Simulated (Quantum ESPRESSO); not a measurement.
# TlBr: zone-centre modes as displacements

TlBr in the cubic space group Pm3̄m. Drawn is one of the zone-centre modes. The arrows give direction and relative size of each atom's displacement. Modes computed with LDA in Quantum ESPRESSO (a plane-wave cutoff of 844 eV and 6 × 6 × 6 k-points), at the computed lattice constants.

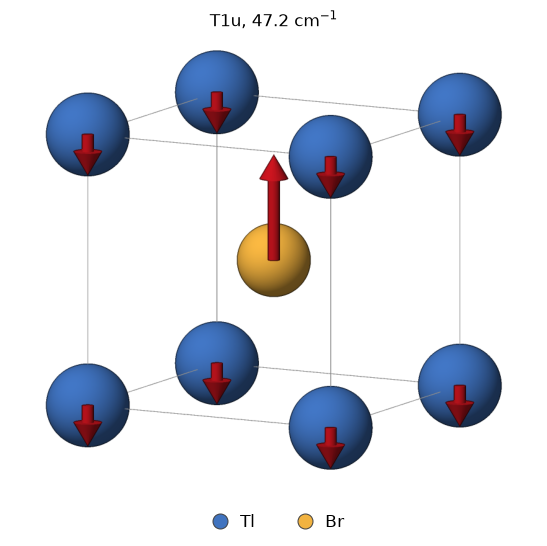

The T1u mode at 47.2 cm⁻¹ is threefold, so the motion can also point elsewhere; in it the Br and Tl atoms move against each other, Br 2.6 times as far as Tl, the inverse of their mass ratio. It absorbs infrared light. The electric field that a polar vibration sets up near the zone centre splits off a longitudinal mode at a higher frequency, which isn't drawn here.

The lowest polar modes of TlBr at the zone centre depend strongly on volume, functional and k-points, so their values here are no measure of the real ones.

Measured cost of this study's runs, whether or not they are used above (LDA, TlBr, 2 atoms, k-mesh 6×6×6, cutoff 62 Ry), on shared hosts:

| program | run | hardware | wall time |
| --- | --- | --- | --- |
| Quantum ESPRESSO's pw.x | SCF | 2 MPI ranks of Intel Xeon Platinum 8559C (Emerald Rapids) | 7.2 s |
| Quantum ESPRESSO's ph.x | phonons by linear response | 2 MPI ranks of Intel Xeon Platinum 8559C (Emerald Rapids) | 4.6 min |
| Quantum ESPRESSO's dynmat.x | zone-centre modes, IR and Raman | 1 thread of Intel Xeon Platinum 8559C (Emerald Rapids) | 0.69 s |

Each time is that of one step. Some steps read the files of earlier runs, which need not all be listed here.

[This study's Quantum ESPRESSO runs used a patched development version (8.0dev).]
